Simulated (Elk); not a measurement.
# ScSi₂: 7 runs along one coordinate

System: ScSi₂ (P6/mmm, 3 atoms in the cell).
Method: Kohn-Sham DFT of a periodic cell, PBE, APW+lo converged, no spin polarisation (Elk 11.2.3 (patched build)).

The 7 runs differ only in the geometry, by an even scaling of the cell at fixed fractional positions. The structure derives from an entry of the Crystallography Open Database.

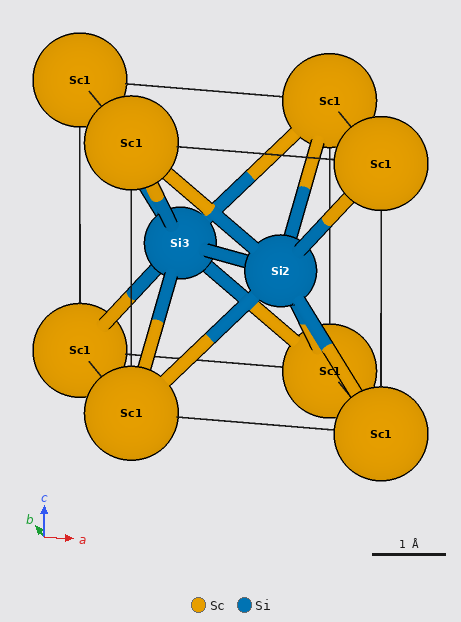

Figure 1. The structure of run 4 (ball-and-stick view of the cell of the calculation, seen slightly off an axis; atoms are numbered from 1 in the order of the input).

**Input of run 4**
```
tasks
  0

xctype
  20

rgkmax
  10.0

gmaxvr
  20.0

lmaxapw
  10

lmaxo
  8

nrmtscf
  1.5

nxlo
  2

lorbcnd
  .true.

nempty
  8

epspot
  1e-06

epsengy
  1e-05

maxscl
  120

stype
  3

swidth
  0.001837466

tforce
  .true.

sppath
  './'

avec
  6.91639761613 0.00000000000 0.00000000000
  -3.45819880807 5.98977603834 0.00000000000
  0.00000000000 0.00000000000 7.31324010230

atoms
  2
  'Sc.in'
  1
  0.0000000000 0.0000000000 0.0000000000   0.000 0.000 0.000
  'Si.in'
  2
  0.6666666667 0.3333333333 0.5000000000   0.000 0.000 0.000
  0.3333333333 0.6666666667 0.5000000000   0.000 0.000 0.000

ngridk
  8 8 7
```

Command:
```bash
OMP_NUM_THREADS=4 elk
```

Run 6 differs from it as follows:
```diff
-  6.91639761613 0.00000000000 0.00000000000
-  -3.45819880807 5.98977603834 0.00000000000
-  0.00000000000 0.00000000000 7.31324010230
+  7.00741328538 0.00000000000 0.00000000000
+  -3.50370664269 6.06859792001 0.00000000000
+  0.00000000000 0.00000000000 7.40947798207
```

**Results, with one run withheld**

```tsv
run	volume per atom (Å³)	free energy per atom, from the lowest run given (meV)
1	14.067	288.34
2	14.367	220.63
3	14.666	161.73
4	14.965	110.88
5	15.265	67.38
6	15.564	?
7	15.863	0.00
```

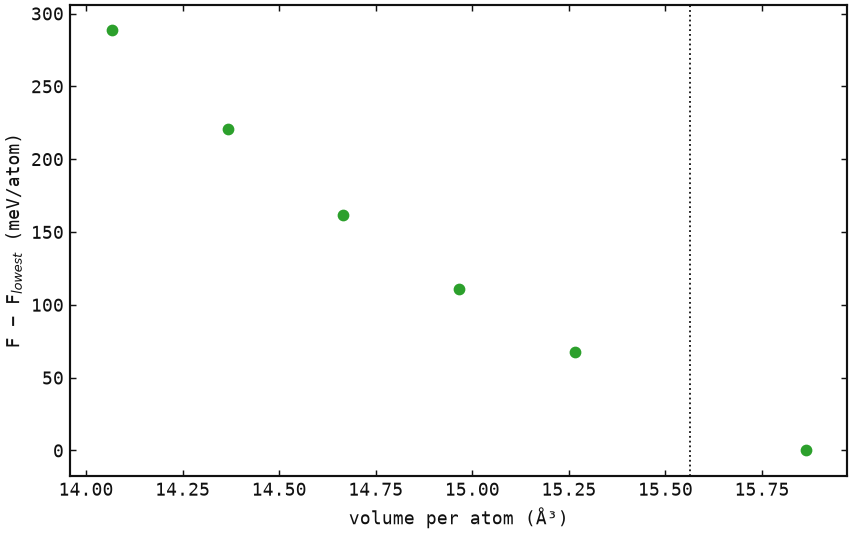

Figure 2. Free energy per atom of the runs given; the dotted line marks run 6.

Estimate the energy of run 6 from the others.

A cubic polynomial in V^(−2/3) (the Birch–Murnaghan form), fitted to the 6 runs given, misses them by at most 0.06 meV per atom. With x = V^(−2/3) − 0.16555 Å⁻², it reads F = 130.27 + 22500 x + 5.9747e+05 x² − 3.5854e+05 x³ (meV per atom). At run 6 it gives 30.58 meV per atom, and the run itself gives 30.62. The fit has no minimum inside this range.

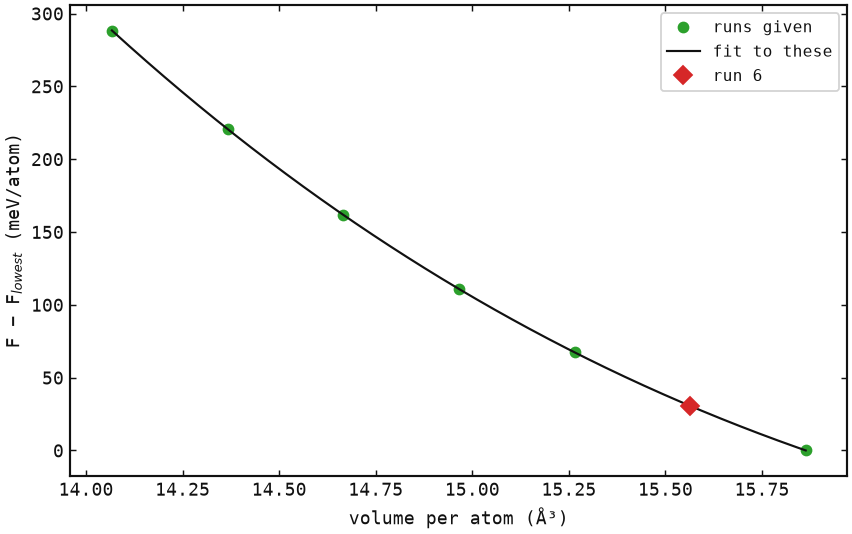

Figure 3. The fit and the withheld run.

**End of the output (run 6)**
```
[...]
  species : 2 (Si)
   atom 1                    :    11.57624250     (  0.7763061984E-02)
   atom 2                    :    11.57624250     (  0.7763061984E-02)
 total in muffin-tins        :    41.72363585
 total calculated charge     :    48.98447875
 total charge                :    49.00000000
 error                       :   0.1552125430E-01

┌──────────────────────────────┐
│ Self-consistent loop stopped │
└──────────────────────────────┘

Warning : core states of species 2 leak from the muffin-tin :   0.7763061984E-02

Wrote STATE.OUT

Warning : forces can be off the total's slope at a low rgkmax or by a GGA

Forces :
 species :    1 (Sc)
  atom :    1
   Hellmann-Feynman          :     0.00000000   -0.00000000    0.00000000
   IBS                       :    -0.00000000    0.00000000    0.00000000
   total force               :     0.00000000   -0.00000000    0.00000000
   total magnitude           :     0.00000000
 species :    2 (Si)
  atom :    1
   Hellmann-Feynman          :    -0.00000000    0.00000000    0.00000000
   IBS                       :     0.00000000   -0.00000000    0.00000000
   total force               :     0.00000000   -0.00000000    0.00000000
   total magnitude           :     0.00000000
  atom :    2
   Hellmann-Feynman          :    -0.00000000   -0.00000000    0.00000000
   IBS                       :     0.00000000    0.00000000    0.00000000
   total force               :    -0.00000000    0.00000000    0.00000000
   total magnitude           :     0.00000000
```

The program warns: core states of species 2 leak from the muffin-tin; forces can be off the total's slope: 2 to 8 per cent in diamond at rgkmax 7 and under, 4e-4 Ha/bohr in iron by PBE: check them with a larger rgkmax.

Timing: 7 timed runs behind this (PBE equation of state; inputs of 3 atoms) took 2.6 to 3.3 min of wall time each (median 2.8 min), on 4 threads of Arm Neoverse N1. The hosts were shared with other jobs, which can slow a run.
